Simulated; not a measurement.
# Sc₃Zn₁₇: crystal structure

Sc₃Zn₁₇, cubic, space group Im3̄ (No. 204), with a = 13.510 Å. This is the relaxed structure, by PBEsol.

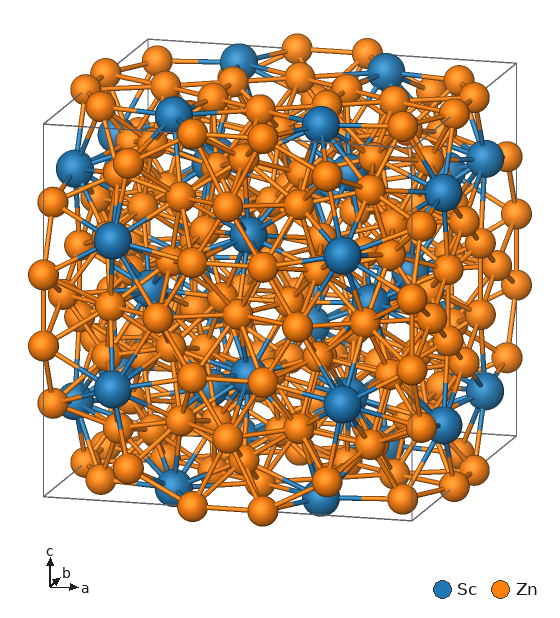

The frame is the conventional cell.

Each Sc has 16 Zn neighbours, 2.88–3.16 Å away.

The conventional cell holds 8 formula units in 2465.7 Å³, which makes a density of 6.71 g/cm³. The run says nothing on whether this crystal structure is the stable one.

Cost of the run (cell relaxation, PBEsol, Sc3Zn17, 80 atoms, k-mesh 4×4×4, cutoff 420 eV): 18 min of wall time on 4 threads of Arm Neoverse V1, shared host.
